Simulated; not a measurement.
# Mg_Si in SiC (P6_3mc), charge +1

Aim: the structure, spin and electronic states of Mg_Si in SiC (P6_3mc) with charge +1. The model is a cell of 108 host atoms with 1 Si taken out and 1 Mg put in.

Program: an electronic-structure code. Level of theory: plane-wave PAW DFT, r2SCAN; relaxation and single points of a defect supercell at fixed charge in a uniform background. Results are calculated unless marked as measured.

### 1. Set-up

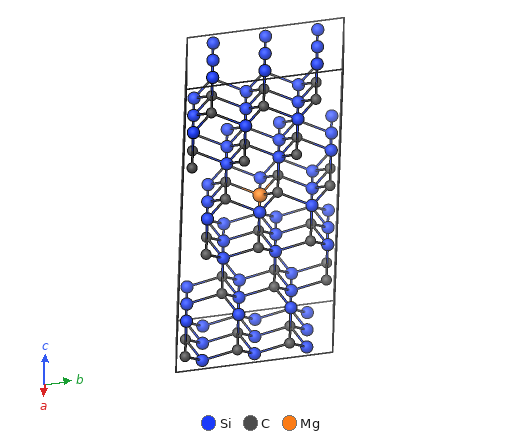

The cell as given, slightly off an axis (silicon blue, carbon dark grey, magnesium orange). Some periodic images of atoms are drawn too.

The cell holds 108 atoms: 53 Si, 54 C and 1 Mg. Cell: a = 9.236 Å, b = 9.236 Å, c = 15.108 Å, α = 90.0°, β = 90.0°, γ = 120.0°. It derives from SiC (space group P6_3mc). Nearest the centre at fractional (0.667, 0.667, 0.500): Mg101 at 0.00 Å, C71 at 1.89 Å, C107 at 1.89 Å, C59 at 1.89 Å, C104 at 1.89 Å, Si77 at 3.08 Å, Si53 at 3.08 Å, Si5 at 3.08 Å. The cell carries charge +1.

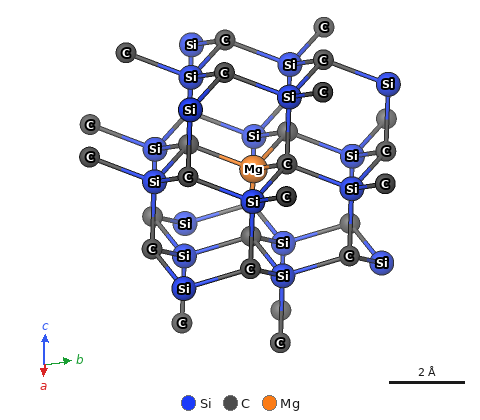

The atoms within 5 Å of the centre.

The host's dielectric constants go in as inputs: (7.09, 7.09, 7.35) for the electrons alone, (10.43, 10.43, 10.95) with the ions, computed on the host (DFPT, PBEsol, on the r2SCAN cell), and a cell off the functional's own equilibrium shifts the ionic part.

The cell's shortest repeat is 9.2 Å.

Spin is on, and the cell's moment is fixed at 1 μB.

### 2. Relaxation, r2SCAN

Each atom starts 0.05 Å or so off its site in a random direction: a symmetric start keeps its symmetry, and would miss off-centre moves and Jahn–Teller distortions. Forces are taken at one point at (¼, ¼, ¼). The cell holds 1 electron fewer than the neutral one, with a uniform background that keeps it neutral on the whole. The electron count is odd, so at least one spin is unpaired; this run locks the moment at 1 μB.

Contents of qp1_M1.relax/input.yaml:

```yaml
crystal:
  lattice:
    - [3.07866498, 0.0, 0.0]
    - [-1.53933249, 2.66620208, 0.0]
    - [0.0, 0.0, 15.1078644]
  atoms:
    - { symbol: Si, position: [0.33333333, 0.66666667, 0.8329854] }
    - { symbol: Si, position: [0.66666667, 0.33333333, 0.3329854] }
    - { symbol: Si, position: [0.66666667, 0.33333333, 0.66650102] }
    - { symbol: Si, position: [0.33333333, 0.66666667, 0.16650102] }
    - { symbol: Si, position: [0.0, 0.0, 0.49972248] }
    - { symbol: Si, position: [0.0, 0.0, 0.99972248] }
    - { symbol: C, position: [0.0, 0.0, 0.87436694] }
    - { symbol: C, position: [0.0, 0.0, 0.37436694] }
    - { symbol: C, position: [0.33333333, 0.66666667, 0.70799668] }
    - { symbol: C, position: [0.66666667, 0.33333333, 0.20799668] }
    - { symbol: C, position: [0.66666667, 0.33333333, 0.54152848] }
    - { symbol: C, position: [0.33333333, 0.66666667, 0.04152848] }
  supercell: [3, 3, 1]
  defects: [{ substitution: { at: 100, symbol: Mg } }]
total_charge: 1
basis:
  ecutwfc: 500
  xc_grid: 2
hamiltonian:
  xc: r2scan
  pseudopotentials: { kind: paw, paw: { folder: soft_1 } }
kpoints:
  mp_grid: { grid: [1, 1, 1], shift: [0.25, 0.25, 0.25] }
magnetization:
  spin_polarized: true
  initial_magnetization: 1
  spin_locking: { lock_magnetization: hard }
scf:
  occupations: { method: fixed }
  max_iter: 80
output:
  forces: true
  charged_corrections:
    epsilon: [7.09, 7.09, 7.35]
    static_epsilon: [10.43, 10.43, 10.95]
relax:
  f_tol: 0.02
  max_steps: 80
  random_displacement: { amplitude: 0.05, seed: 2742 }
checkpoint:
  write: "../qp1_M1.relax.run"
  compress: false
  write_wavefunctions: true
  write_every: 100000
```

On the command line:

```console
$ dft run input.yaml --threads 4 --pin off --max-ram 15073MiB --backend cpu --events-out ev --progress --plain --runs-dir out
```

Numbers of over 12 decimals in the logs are rounded to 6 here.

The program printed:

```text
[... repeated set-up lines and file paths are left out, and long positions are rounded to six places ...]
Warning: This run holds its total moment fixed (magnetization.spin_locking.lock_magnetization: hard) and mixes its density by anderson or broyden (scf.mixing.algorithm, typed or taken by auto). [...]
Engine: dft, x86_64-unknown-linux-gnu
Pseudopotentials: kind: paw
Pseudopotential: Si, paw, valence charge 4, recommended cutoff 500 eV (meta_gga), soft_1/Si.paw
Pseudopotential: C, paw, valence charge 4, recommended cutoff 500 eV (meta_gga), soft_1/C.paw
Pseudopotential: Mg, paw, valence charge 10, recommended cutoff 500 eV (meta_gga), soft_1/Mg.paw
Functional definition: r2SCAN
  parameter k0 = 0.174
  parameter k1 = 0.065
  parameter a1 = 4.9479
  exchange = r2scan_x(k0 = k0, k1 = k1, a1 = a1)
  correlation = r2scan_c
Crystal: 108 atoms, lattice volume = 1116.095 Å³
Basis set: ecut = 500 eV, 28399 PW (Γ), exchange–correlation on 144×144×240 points (8 copies of the dense FFT grid, shifted against one another)
Bands: 327, of which v1, the nominal top of the filled ones, is band 219 counted from 1 (218 counted from 0)
Symmetry: 1 space group operations
k-points: 1
Non-local potential: Si, projectors of the file, l = 0: 2, l = 1: 2, l = 2: 1
Non-local potential: C, projectors of the file, l = 0: 2, l = 1: 2, l = 2: 1
Non-local potential: Mg, projectors of the file, l = 0: 3, l = 1: 2, l = 2: 1
PAW form: soft (Blöchl's): semilocal exchange-correlation on the pseudo side does not see the compensation charge
PAW frozen core: Si, regenerated for the run's functional (the file was generated under x = pbe(κ = 0.804, μ = 0.219515), c = pbe(β = 0.066725))
PAW frozen core: C, regenerated for the run's functional (the file was generated under x = pbe(κ = 0.804, μ = 0.219515), c = pbe(β = 0.066725))
PAW frozen core: Mg, regenerated for the run's functional (the file was generated under x = pbe(κ = 0.804, μ = 0.219515), c = pbe(β = 0.066725))
PAW one-centre angular grid: Si, 302 points (default); XC on 160 Gauss nodes
PAW one-centre angular grid: C, 302 points (default); XC on 219 of its mesh's 2255 points in the sphere
PAW one-centre angular grid: Mg, 302 points (default); XC on 224 Gauss nodes
Initial density: superposition of atomic densities (chi_scale 0.1, normalization cell, long waves kept (reshape's long-wave potential 0.42 eV rms))
Starting moments: Σ|m| = 1 μB on 108 of 108 sites
Initial wavefunctions: pseudopotential atomic-orbital guess
Functional: x = r2scan, c = r2scan; τ floored in thin density (d = 2e-4 eV/Å³)
SCF iter   1: F=—  HF=-49499.480958 eV  |F-HF|=—  |Δ(HF+E_count)|=         —  Δρ=7.25e-2 (↑7.25e-2 ↓7.18e-2)  dr2=3.19e2  dr2_τ=7.39e0  dr2_m=1.26e-2  M=1.000 μB ∫|m|=1.004 μB  β_m=1.20  ethr=3.10e-3  ⟨swp⟩=5.0  Hψ=2216  notcnv=0  defer=210
preconditioner: auto → Resta (q_TF=auto, 2.334 Å⁻¹)  ε∞=3.8  [insulator: Δε(μ)=0.069 eV  Ē_g=13.648 eV  n_scr=244 (ndim 8)  ℏωp=23.0 eV  f_vac=0.000  ε∞_Penn≈3.8]
spin=Collinear: Resta preconditioning applied to the charge; magnetization (m = ρ↑ − ρ↓) channel mixes plain (no charge-response kernel on spin).
SCF iter   2: F=—  HF=-49439.014465 eV  |F-HF|=—  |Δ(HF+E_count)|=    6.05e1  Δρ=4.19e-2 (↑4.19e-2 ↓4.19e-2)  dr2=9.55e1  dr2_τ=4.46e-1  dr2_m=5.15e-2  M=1.000 μB ∫|m|=1.230 μB  β_m=1.20  ethr=3.10e-3  ⟨swp⟩=3.0  Hψ=1112  notcnv=0  defer=210  κ⁻¹=1.0e0(r=1)
SCF iter   3: F=—  HF=-49421.721113 eV  |F-HF|=—  |Δ(HF+E_count)|=    1.73e1  Δρ=1.85e-2 (↑1.83e-2 ↓1.85e-2)  dr2=1.34e1  dr2_τ=6.50e-2  dr2_m=1.24e-2  M=1.000 μB ∫|m|=1.473 μB  β_m=1.20  ethr=3.10e-3  ⟨swp⟩=3.0  Hψ=894  notcnv=0  defer=212  κ⁻¹=1.1e-1(r=2)
SCF iter   4: F=—  HF=-49421.975754 eV  |F-HF|=—  |Δ(HF+E_count)|=   2.55e-1  Δρ=1.06e-2 (↑1.06e-2 ↓1.05e-2)  dr2=3.00e0  dr2_τ=2.04e-2  dr2_m=2.85e-3  M=1.000 μB ∫|m|=1.710 μB  β_m=1.20  ethr=3.06e-3  ⟨swp⟩=3.0  Hψ=1071  notcnv=0  defer=212  κ⁻¹=1.4e-2(r=3)
SCF iter   5: F=—  HF=-49422.332576 eV  |F-HF|=—  |Δ(HF+E_count)|=   3.57e-1  Δρ=6.67e-3 (↑6.62e-3 ↓6.67e-3)  dr2=1.17e0  dr2_τ=8.69e-3  dr2_m=2.11e-3  M=1.000 μB ∫|m|=1.720 μB  β_m=1.20  ethr=6.87e-4  ⟨swp⟩=2.0  Hψ=454  notcnv=0  defer=213  κ⁻¹=4.1e-3(r=4)
SCF iter   6: F=—  HF=-49422.524496 eV  |F-HF|=—  |Δ(HF+E_count)|=   1.92e-1  Δρ=1.58e-3 (↑1.50e-3 ↓1.58e-3)  dr2=1.04e-1  dr2_τ=7.75e-4  dr2_m=8.80e-4  M=1.000 μB ∫|m|=1.743 μB  β_m=1.20  ethr=2.67e-4  ⟨swp⟩=2.5  Hψ=830  notcnv=0  defer=213  κ⁻¹=4.9e-4(r=5)
SCF iter   7: F=—  HF=-49422.535658 eV  |F-HF|=—  |Δ(HF+E_count)|=   1.12e-2  Δρ=7.11e-4 (↑7.11e-4 ↓6.61e-4)  dr2=1.44e-2  dr2_τ=2.52e-4  dr2_m=7.71e-4  M=1.000 μB ∫|m|=1.868 μB  β_m=1.20  ethr=2.39e-5  ⟨swp⟩=3.0  Hψ=786  notcnv=0  defer=213  κ⁻¹=1.8e-4(r=6)
SCF iter   8: F=—  HF=-49422.540159 eV  |F-HF|=—  |Δ(HF+E_count)|=   4.50e-3  Δρ=5.12e-4 (↑4.87e-4 ↓5.12e-4)  dr2=7.10e-3  dr2_τ=6.66e-5  dr2_m=2.86e-4  M=1.000 μB ∫|m|=1.927 μB  β_m=1.20  ethr=3.30e-6  ⟨swp⟩=2.5  Hψ=789  notcnv=0  defer=213  κ⁻¹=1.3e-5(r=7)
SCF iter   9: F=—  HF=-49422.542477 eV  |F-HF|=—  |Δ(HF+E_count)|=   2.32e-3  Δρ=2.95e-4 (↑2.42e-4 ↓2.95e-4)  dr2=1.99e-3  dr2_τ=2.40e-5  dr2_m=1.65e-4  M=1.000 μB ∫|m|=1.996 μB  β_m=1.20  ethr=1.62e-6  ⟨swp⟩=2.5  Hψ=1066  notcnv=0  defer=213  κ⁻¹=2.4e-6(r=8)
SCF iter  10: F=—  HF=-49422.543796 eV  |F-HF|=—  |Δ(HF+E_count)|=   1.32e-3  Δρ=2.03e-4 (↑1.16e-4 ↓2.03e-4)  dr2=1.21e-3  dr2_τ=1.15e-5  dr2_m=9.58e-5  M=1.000 μB ∫|m|=2.038 μB  β_m=1.20  ethr=4.56e-7  ⟨swp⟩=2.5  Hψ=888  notcnv=0  defer=213  κ⁻¹=2.6e-6(r=8)
SCF iter  11: F=—  HF=-49422.544236 eV  |F-HF|=—  |Δ(HF+E_count)|=   4.40e-4  Δρ=1.11e-4 (↑8.11e-5 ↓1.11e-4)  dr2=3.39e-4  dr2_τ=2.71e-6  dr2_m=2.73e-5  M=1.000 μB ∫|m|=2.065 μB  β_m=1.20  ethr=2.76e-7  ⟨swp⟩=2.0  Hψ=887  notcnv=0  defer=213  κ⁻¹=9.5e-6(r=8)
SCF iter  12: F=—  HF=-49422.544541 eV  |F-HF|=—  |Δ(HF+E_count)|=   3.05e-4  Δρ=6.44e-5 (↑4.84e-5 ↓6.44e-5)  dr2=1.30e-4  dr2_τ=7.99e-7  dr2_m=7.05e-6  M=1.000 μB ∫|m|=2.092 μB  β_m=1.20  ethr=7.75e-8  ⟨swp⟩=3.0  Hψ=897  notcnv=0  defer=213  κ⁻¹=1.4e-5(r=8)
SCF iter  13: F=—  HF=-49422.544633 eV  |F-HF|=—  |Δ(HF+E_count)|=   9.23e-5  Δρ=3.33e-5 (↑2.84e-5 ↓3.33e-5)  dr2=3.74e-5  dr2_τ=2.12e-7  dr2_m=1.66e-6  M=1.000 μB ∫|m|=2.103 μB  β_m=1.20  ethr=2.97e-8  ⟨swp⟩=2.5  Hψ=896  notcnv=0  defer=213  κ⁻¹=1.0e-5(r=8)
SCF iter  14: F=—  HF=-49422.544659 eV  |F-HF|=—  |Δ(HF+E_count)|=   2.64e-5  Δρ=1.18e-5 (↑1.16e-5 ↓1.18e-5)  dr2=4.64e-6  dr2_τ=2.99e-8  dr2_m=7.20e-8  M=1.000 μB ∫|m|=2.107 μB  β_m=1.20  ethr=2.29e-9  ⟨swp⟩=3.0  Hψ=2222  notcnv=0  κ⁻¹=3.7e-5(r=8)
[...]
SCF iter   3: F=—  HF=-49428.257886 eV  |F-HF|=—  |Δ(HF+E_count)|=   2.36e-6  Δρ=6.06e-5 (↑6.06e-5 ↓6.00e-5)  dr2=1.84e-4  dr2_τ=9.66e-7  dr2_m=3.45e-6  M=1.000 μB ∫|m|=2.536 μB  β_m=1.20  ethr=1.54e-7  ⟨swp⟩=2.0  Hψ=863  notcnv=0  defer=205  κ⁻¹=2.3e-1(r=2)
SCF iter   4: F=—  HF=-49428.257863 eV  |F-HF|=—  |Δ(HF+E_count)|=   2.22e-5  Δρ=3.15e-5 (↑3.08e-5 ↓3.15e-5)  dr2=3.86e-5  dr2_τ=2.10e-7  dr2_m=1.92e-7  M=1.000 μB ∫|m|=2.541 μB  β_m=1.20  ethr=4.21e-8  ⟨swp⟩=2.0  Hψ=887  notcnv=0  defer=204  κ⁻¹=2.8e-2(r=3)
SCF iter   5: F=—  HF=-49428.257428 eV  |F-HF|=—  |Δ(HF+E_count)|=   4.35e-4  Δρ=1.58e-5 (↑1.58e-5 ↓1.49e-5)  dr2=8.88e-6  dr2_τ=5.05e-8  dr2_m=5.69e-8  M=1.000 μB ∫|m|=2.541 μB  β_m=1.20  ethr=8.83e-9  ⟨swp⟩=2.0  Hψ=887  notcnv=0  defer=204  κ⁻¹=5.1e-3(r=4)
SCF iter   6: F=—  HF=-49428.257431 eV  |F-HF|=—  |Δ(HF+E_count)|=   3.29e-6  Δρ=7.11e-6 (↑6.54e-6 ↓7.11e-6)  dr2=1.47e-6  dr2_τ=1.09e-8  dr2_m=3.69e-8  M=1.000 μB ∫|m|=2.542 μB  β_m=1.20  ethr=2.03e-9  ⟨swp⟩=2.0  Hψ=887  notcnv=0  defer=204  κ⁻¹=1.5e-3(r=5)
SCF iter   7: F=—  HF=-49428.257432 eV  |F-HF|=—  |Δ(HF+E_count)|=   5.00e-7  Δρ=3.37e-6 (↑3.11e-6 ↓3.37e-6)  dr2=3.22e-7  dr2_τ=1.90e-9  dr2_m=5.10e-9  M=1.000 μB ∫|m|=2.542 μB  β_m=1.20  ethr=3.35e-10  ⟨swp⟩=2.0  Hψ=887  notcnv=0  defer=204  κ⁻¹=4.4e-4(r=6)
SCF iter   8: F=-49428.257432 eV  HF=-49428.257432 eV  |F-HF|=4.73e-8  |Δ(HF+E_count)|=   9.80e-8  Δρ=1.58e-6 (↑1.58e-6 ↓1.51e-6)  dr2=6.41e-8  dr2_τ=4.87e-10  dr2_m=7.60e-10  M=1.000 μB ∫|m|=2.542 μB  ethr=2.29e-11  ⟨swp⟩=4.0  Hψ=1781  notcnv=0
SCF 7 converged in 8 iterations: F = -49428.257432 eV  dr2 = 6.41e-8
relax step   7: F+E_penalty+E_count = -49428.25743179 eV  Δ(F+E_penalty+E_count) = -5.171e-4 eV  max|allowed force component| = 9.049e-3 eV/Å  Δτ_max = 0.0075 Å  (8 SCF iters, accepted)
NSCF: frozen V_eff on 1 k-points
the band table was solved once a step of the walk had ended and its energy, with any forces and stress, was formed, with the checks that follow a solve (3471 applications of the Hamiltonian). They found nothing against the state; [...]
iter 1 solved again at ethr=1.47e-11 eV; its pass at ethr=3.10e-3 eV (dr2=6.41e-8 eV) is discarded
SCF iter   1: F=—  HF=-49428.257432 eV  |F-HF|=—  |Δ(HF+E_count)|=         —  Δρ=1.58e-6 (↑1.58e-6 ↓1.51e-6)  dr2=6.41e-8  dr2_τ=4.87e-10  dr2_m=7.60e-10  M=1.000 μB ∫|m|=2.542 μB  β_m=1.20  ethr=1.47e-11  ⟨swp⟩=1.0  Hψ=1822  notcnv=0
SCF iter   2: F=-49428.257432 eV  HF=-49428.257432 eV  |F-HF|=2.93e-8  |Δ(HF+E_count)|=   2.73e-8  Δρ=1.14e-6 (↑1.14e-6 ↓1.13e-6)  dr2=3.45e-8  dr2_τ=2.27e-10  dr2_m=9.57e-11  M=1.000 μB ∫|m|=2.542 μB  ethr=1.47e-11  ⟨swp⟩=3.0  Hψ=1342  notcnv=0
SCF 8 converged in 2 iterations: F = -49428.257432 eV  dr2 = 3.45e-8
NSCF: frozen V_eff on 1 k-points
the band table was solved once a step of the walk had ended and its energy, with any forces and stress, was formed, with the checks that follow a solve (2127 applications of the Hamiltonian). They found nothing against the state; [...]
SCF converged after 2 iterations
Stability not checked: this state was not tested for a lower state beside it, because the mixer in use, unlike msr1, does not test its closes by its own steps (another_mixer; see scf.mixing.algorithm and scf.lower_state_search)
Magnetization: 1.0000 μB (219.0000 up, 218.0000 down)
Absolute magnetization: 2.5477 μB (∫|ρ↑−ρ↓|, with the PAW one-centre terms)
Spin contamination: 0.5955 ħ² per cell (⟨S²⟩ above its minimum at these occupations)
Per-site moments (μB) at R_I (Å): [(4.7955903137965276e-5, 0.775297), (-0.000334707, 0.776121), (-4.900582698377854e-5, 0.775717), [... 105 left out ...]
Free energy (F): -49428.257432 eV
Harris-Foulkes:  -49428.257432 eV  (|F-HF|=2.93e-8)
Internal energy: -49428.257432 eV  (E = F + TS)
E sigma→0 (E₀):  -49428.257432 eV
Fermi energy:    9.101281 (↑ 9.101281, ↓ 9.041095) eV
--- Per-component energies (eV) ---
  E_band       = 1018.281624
  E_kinetic    = 7223.380937
  E_local      = -6944.557755  (includes V_loc(G=0)·N_el)
  E_nonlocal   = 2555.676849
  E_hartree    = 2390.033715
  E_xc         = -5440.094664
  E_vxc        = -6332.549921  (∫ρ·V_xc dr)
  E_paw        = -33259.178514  (= ΣΔE_a)
  E_vpaw       = -559.173597  (= ΣTr[D̂ρ^β])
  E_aug_tail   = 0.000760  (compensation charges beyond the density's cutoff)
  E_vtau       = 295.436267  (kinetic-family band-sum trace: ∫τ·v_τ [+ j·A + Jᵃ·Aᵃ] dr)
  E_ewald      = -15948.103807
  E_core_change = -5.414952  (= ΣΔE_core)
  E_smearing   = -0.000000  (= −TS)
  E_closure    = 0.000000  (closes the sum)
  E_deformation_potential = 18.073644  (in the stress; not in F)
  Σ components = -49428.257432   (vs F -49428.257432, Δ=0.00e0)
--- Forces (eV/Å), atoms counted from 1 ---
  atom   1  Si     0.00131990    -0.00044281    -0.00047192
  atom   2  Si     0.00454396    -0.00112876     0.00016722
  [... 2 atoms left out ...]
  atom   5  Si    -0.00209280     0.00885319    -0.00243498
  [... 47 atoms left out ...]
  atom  53  Si    -0.00025730    -0.00301566     0.00206679
  [... 5 atoms left out ...]
  atom  59  C      0.00007901     0.00434579    -0.00593348
  [... 5 atoms left out ...]
  atom  65  Si    -0.00597684     0.00704856     0.00284089
  [... 5 atoms left out ...]
  atom  71  C      0.00617504    -0.00462145    -0.00581264
  [... 5 atoms left out ...]
  atom  77  Si    -0.00909350     0.00560611     0.00152770
  [... 11 atoms left out ...]
  atom  89  Si    -0.00224672    -0.00600501    -0.00001490
  [... 11 atoms left out ...]
  atom 101  Mg    -0.00362651     0.00190913     0.00318170
  [... 2 atoms left out ...]
  atom 104  C      0.00125774     0.00061736     0.00298862
  [... 2 atoms left out ...]
  atom 107  C     -0.00118402    -0.00196767    -0.00591587
  [... 1 atom left out ...]
  max |Σ_I F_I| component: 5.80e-2 eV/Å
--- Charged-cell corrections in eV (Makov–Payne, q = +1.000 e, ε = [10.430, 10.430, 10.950]) ---
  F (periodic)     = -49428.257432  (uncorrected; the corrections below are reported, never added to it)
  E_corr1          = +0.166523  (monopole, q²α_M/2ε̄L, of the cell on which ε is isotropic)
  F Makov-Payne    = -49428.090909  (F + E_corr1; no measured alignment; for a localised charge, not one spread in a band: unchecked)
  no potential alignment in this run, which stands beside a crystal: run the host's input off dft write-host-input, and read the two finished runs by dft place-levels (neither reads a slab, a wire or a sheet, whose cell leaves a vacuum)
--- Band table (eV) ---
  k-point 0 ↑: bands = ["-67.6122", "-32.7439", "-32.7340", "-32.7209", [... 319 left out ...] "18.1317", "18.1757", "18.1962", "18.2144"]
  k-point 0 ↓: bands = ["-67.6014", "-32.7360", "-32.7119", "-32.6980", [... 319 left out ...] "18.1375", "18.1862", "18.2027", "18.2237"]
--- Relaxed structure (7 steps of the walk, 7 accepted, 0 SCFs on fresh bases) ---
  F+E_penalty+E_count = -49428.25743179 eV   max|allowed force component| = 9.049e-3 eV/Å
  atoms:
    - { symbol: Si, position: [0.111109, 0.221148, 0.833486] }
    - { symbol: Si, position: [0.221856, 0.110964, 0.332558] }
    [... 2 atoms left out ...]
    - { symbol: Si, position: [0.002489, 0.003134, 0.499395] }
    [... 47 atoms left out ...]
    - { symbol: Si, position: [0.331709, 0.331788, 0.499775] }
    [... 5 atoms left out ...]
    - { symbol: C, position: [0.543067, 0.421235, 0.546084] }
    [... 5 atoms left out ...]
    - { symbol: Si, position: [0.329684, 0.664040, 0.498924] }
    [... 5 atoms left out ...]
    - { symbol: C, position: [0.541484, 0.790358, 0.546802] }
    [... 5 atoms left out ...]
    - { symbol: Si, position: [0.667564, 0.002415, 0.498919] }
    [... 11 atoms left out ...]
    - { symbol: Si, position: [0.666915, 0.333034, 0.499145] }
    [... 11 atoms left out ...]
    - { symbol: Mg, position: [0.668307, 0.667234, 0.499665] }
    [... 2 atoms left out ...]
    - { symbol: C, position: [0.666076, 0.666610, 0.359689] }
    [... 2 atoms left out ...]
    - { symbol: C, position: [0.917182, 0.792409, 0.547117] }
    [... 1 atom left out ...]
```

It took 9.2 min on 4 threads of Intel Xeon Platinum 8259CL at 2.50GHz (Skylake/Cascade Lake), shared host; peak memory 5.4 GiB.

[end of part 1 of 2]

[Logs are printed without paths, hosts, clocks, repeated set-up lines and the standing remarks that a program may print on its own settings, such as how far it seeks lower states.]

[Hosts, paths, dates, database ids (printed as entryN), source tags and the programs' standing remarks are cut or masked in the printed files.]

[A defect's name tells the site on which it was built; relaxed atoms can leave that site.]

[For some hosts the program warned that the k-mesh of the response run may be too coarse for force constants and the static dielectric constant; such warnings are not shown here.]
